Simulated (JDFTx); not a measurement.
## Band-structure run, with input and output: BaH₂

System: BaH₂ (P6₃/mmc, 6 atoms in the cell).
Method: Kohn-Sham DFT of a periodic cell, PBEsol, PseudoDojo-SR-PBEsol-0.4.1-standard, no spin polarisation (JDFTx 1.7.0 (patched build)).

The structure derives from a Materials Project entry.

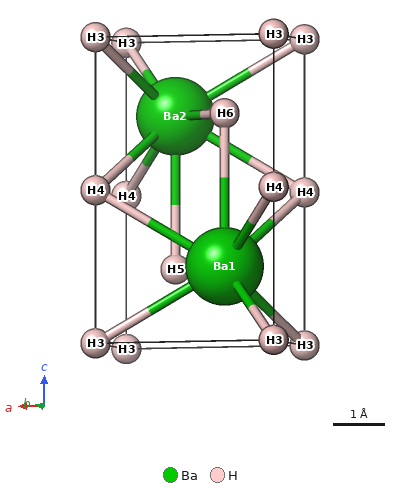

Fig. 1: The input geometry (ball-and-stick view of the cell of the calculation, seen at an oblique angle; atoms are numbered from 1 in the order of the input). An atom can appear more than once, as a periodic image.

### Input
```
lattice \
    8.4320053101    -4.2160026551     0.0000000000 \
    0.0000000000     7.3023308035     0.0000000000 \
    0.0000000000     0.0000000000    11.4428445996
coords-type Cartesian
ion Ba    -0.0000000005     4.8682205359     2.8607111499 1
ion Ba     4.2160026554     2.4341102676     8.5821334497 1
ion H      0.0000000000     0.0000000000     0.0000000000 1
ion H      0.0000000000     0.0000000000     5.7214222998 1
ion H      4.2160026554     2.4341102676     2.8607111499 1
ion H     -0.0000000005     4.8682205359     8.5821334497 1

ion-species pseudo/Ba.upf
ion-species pseudo/H.upf
elec-cutoff 36 288
elec-ex-corr gga-PBEsol
elec-smearing Fermi 0.0018374661
elec-n-bands 18
electronic-minimize nIterations 30 energyDiffThreshold 1e-06
davidson-band-ratio 1.3
forces-output-coords Cartesian
include path.kpoints
symmetries none
fix-electron-density run.$VAR

dump-name bands.$VAR
dump End Ecomponents EigStats BandEigs Kpoints Forces
```

### File path.kpoints
```
kpoint +0.0000000000 +0.0000000000 +0.0000000000 0.020000000000
kpoint +0.0833333333 +0.0000000000 +0.0000000000 0.020000000000
kpoint +0.1666666667 +0.0000000000 +0.0000000000 0.020000000000
kpoint +0.2500000000 +0.0000000000 +0.0000000000 0.020000000000
kpoint +0.3333333333 +0.0000000000 +0.0000000000 0.020000000000
kpoint +0.4166666667 +0.0000000000 +0.0000000000 0.020000000000
kpoint +0.5000000000 +0.0000000000 +0.0000000000 0.020000000000
kpoint +0.4444444444 +0.1111111111 +0.0000000000 0.020000000000
kpoint +0.3888888889 +0.2222222222 +0.0000000000 0.020000000000
kpoint +0.3333333333 +0.3333333333 +0.0000000000 0.020000000000
kpoint +0.2857142857 +0.2857142857 +0.0000000000 0.020000000000
kpoint +0.2380952381 +0.2380952381 +0.0000000000 0.020000000000
kpoint +0.1904761905 +0.1904761905 +0.0000000000 0.020000000000
kpoint +0.1428571429 +0.1428571429 +0.0000000000 0.020000000000
kpoint +0.0952380952 +0.0952380952 +0.0000000000 0.020000000000
kpoint +0.0476190476 +0.0476190476 +0.0000000000 0.020000000000
kpoint +0.0000000000 +0.0000000000 +0.0000000000 0.020000000000
kpoint +0.0000000000 +0.0000000000 +0.1250000000 0.020000000000
kpoint +0.0000000000 +0.0000000000 +0.2500000000 0.020000000000
kpoint +0.0000000000 +0.0000000000 +0.3750000000 0.020000000000
kpoint +0.0000000000 +0.0000000000 +0.5000000000 0.020000000000
kpoint +0.0833333333 +0.0000000000 +0.5000000000 0.020000000000
kpoint +0.1666666667 +0.0000000000 +0.5000000000 0.020000000000
kpoint +0.2500000000 +0.0000000000 +0.5000000000 0.020000000000
kpoint +0.3333333333 +0.0000000000 +0.5000000000 0.020000000000
kpoint +0.4166666667 +0.0000000000 +0.5000000000 0.020000000000
kpoint +0.5000000000 +0.0000000000 +0.5000000000 0.020000000000
kpoint +0.4583333333 +0.0833333333 +0.5000000000 0.020000000000
kpoint +0.4166666667 +0.1666666667 +0.5000000000 0.020000000000
kpoint +0.3750000000 +0.2500000000 +0.5000000000 0.020000000000
kpoint +0.3333333333 +0.3333333333 +0.5000000000 0.020000000000
kpoint +0.2916666667 +0.2916666667 +0.5000000000 0.020000000000
kpoint +0.2500000000 +0.2500000000 +0.5000000000 0.020000000000
kpoint +0.2083333333 +0.2083333333 +0.5000000000 0.020000000000
kpoint +0.1666666667 +0.1666666667 +0.5000000000 0.020000000000
kpoint +0.1250000000 +0.1250000000 +0.5000000000 0.020000000000
kpoint +0.0833333333 +0.0833333333 +0.5000000000 0.020000000000
kpoint +0.0416666667 +0.0416666667 +0.5000000000 0.020000000000
kpoint +0.0000000000 +0.0000000000 +0.5000000000 0.020000000000
kpoint +0.5000000000 +0.0000000000 +0.5000000000 0.020000000000
kpoint +0.5000000000 +0.0000000000 +0.4000000000 0.020000000000
kpoint +0.5000000000 +0.0000000000 +0.3000000000 0.020000000000
kpoint +0.5000000000 +0.0000000000 +0.2000000000 0.020000000000
kpoint +0.5000000000 +0.0000000000 +0.1000000000 0.020000000000
kpoint +0.5000000000 +0.0000000000 +0.0000000000 0.020000000000
kpoint +0.3333333333 +0.3333333333 +0.0000000000 0.020000000000
kpoint +0.3333333333 +0.3333333333 +0.1250000000 0.020000000000
kpoint +0.3333333333 +0.3333333333 +0.2500000000 0.020000000000
kpoint +0.3333333333 +0.3333333333 +0.3750000000 0.020000000000
kpoint +0.3333333333 +0.3333333333 +0.5000000000 0.020000000000
```

Machine: 1 thread of Arm Neoverse V1, 24 GiB of memory available, shared host.

Launched with:
```bash
jdftx -c 1 -i bands.in -o bands.out
```

### The program's output
```
*************** JDFTx 1.7.0 (patched build) ***************

Input parsed successfully to the following command list (including defaults):
[... the input with its defaults ...]

---------- Initializing the Grid ----------
R =
[      8.43201       -4.216            0  ]
[            0      7.30233            0  ]
[            0            0      11.4428  ]
unit cell volume = 704.574
G =
[   0.745159   0.430218         -0  ]
[          0   0.860436          0  ]
[          0         -0   0.549093  ]
Minimum fftbox size, Smin = [  68  68  88  ]
Chosen fftbox size, S = [  70  70  90  ]

---------- Initializing tighter grid for wavefunction operations ----------
R =
[      8.43201       -4.216            0  ]
[            0      7.30233            0  ]
[            0            0      11.4428  ]
unit cell volume = 704.574
G =
[   0.745159   0.430218         -0  ]
[          0   0.860436          0  ]
[          0         -0   0.549093  ]
Minimum fftbox size, Smin = [  48  48  64  ]
Chosen fftbox size, S = [  48  48  64  ]

---------- Exchange Correlation functional ----------
Initalized PBEsol GGA exchange.
Initalized PBEsol GGA correlation.

---------- Setting up pseudopotentials ----------
Width of ionic core gaussian charges (only for fluid interactions / plotting) set to 0

Reading pseudopotential file 'pseudo/Ba.upf':
  'Ba' pseudopotential, 'PBESOL' functional
  Generated using ONCVPSP code by D. R. Hamann
  10 valence electrons, 3 orbitals, 6 projectors, 1001 radial grid points, with lMax = 2
    5S    l: 0   occupation:  2.0   eigenvalue: -1.238581
    5P    l: 1   occupation:  6.0   eigenvalue: -0.688736
    6S    l: 0   occupation:  2.0   eigenvalue: -0.119319
  Core radius for overlap checks: 2.08 bohrs.

Reading pseudopotential file 'pseudo/H.upf':
  'H' pseudopotential, 'PBESOL' functional
  Generated using ONCVPSP code by D. R. Hamann
  1 valence electrons, 1 orbitals, 3 projectors, 1001 radial grid points, with lMax = 1
    1S    l: 0   occupation:  1.0   eigenvalue: -0.232696
  Core radius for overlap checks: 0.96 bohrs.

Initialized 2 species with 6 total atoms.

Folded 50 k-points by 1x1x1 to 50 k-points.

---------- Setting up k-points, bands, fillings ----------
No reducable k-points.
Computing the number of bands and number of electrons
Calculating initial fillings.
nElectrons:  24.000000   nBands: 18   nStates: 50

----- Setting up reduced wavefunction bases (one per k-point) -----
average nbasis = 7269.860 , ideal nbasis = 7268.991

---------- Setting up ewald sum ----------
Optimum gaussian width for ewald sums = 2.633462 bohr.
Real space sum over 1089 unit cells with max indices [  5  5  4  ]
Reciprocal space sum over 2873 terms with max indices [  6  6  8  ]

---------- Allocating electronic variables ----------
Reading n from file 'run.n' ... done
Initializing wave functions:  linear combination of atomic orbitals
Note: number of bands (18) exceeds available atomic orbitals (14)

----------- Band structure minimization -------------
Minimization will be done independently for each quantum number.

---- Minimization of quantum number:     0  [ +0.0000000 +0.0000000 +0.0000000 ]  0.040000000 ----
BandDavidson: Iter:   0  Eband: +0.063616024094738
BandDavidson: Iter:   1  Eband: +0.016176291427662  dEband: -4.743973e-02
BandDavidson: Iter:   2  Eband: +0.005226496168393  dEband: -1.094980e-02
BandDavidson: Iter:   3  Eband: +0.000133931484105  dEband: -5.092565e-03
[... 800 lines of inner loops ...]
BandDavidson: Iter:  13  Eband: -0.001372200209912  dEband: -1.378843e-06
BandDavidson: Iter:  14  Eband: -0.001372787466168  dEband: -5.872563e-07
BandDavidson: Converged (dEband<1.000000e-06)
	FillingsUpdate:  mu: +0.255477068  nElectrons: 24.000000

Dumping 'bands.eigStats' ...
	eMin: -0.767413 at state 0 ( [ +0.000000 +0.000000 +0.000000 ] spin 0 )
	HOMO: +0.228680 at state 16 ( [ +0.000000 +0.000000 +0.000000 ] spin 0 )
	mu  : +0.255477
	LUMO: +0.282848 at state 49 ( [ +0.333333 +0.333333 +0.500000 ] spin 0 )
	eMax: +0.454984 at state 40 ( [ +0.500000 +0.000000 +0.400000 ] spin 0 )
	HOMO-LUMO gap: +0.054168
	Optical gap  : +0.093451 at state 18 ( [ +0.000000 +0.000000 +0.250000 ] spin 0 )
Done!
```

### Key numbers

```tsv
quantity	value
outcome	converged
space group (tolerance 0.01 Å)	P6₃/mmc (194)
electrons treated	24
gap on the band path	1.47 eV
wall time	1.8 min
peak memory	0.2 GiB
```
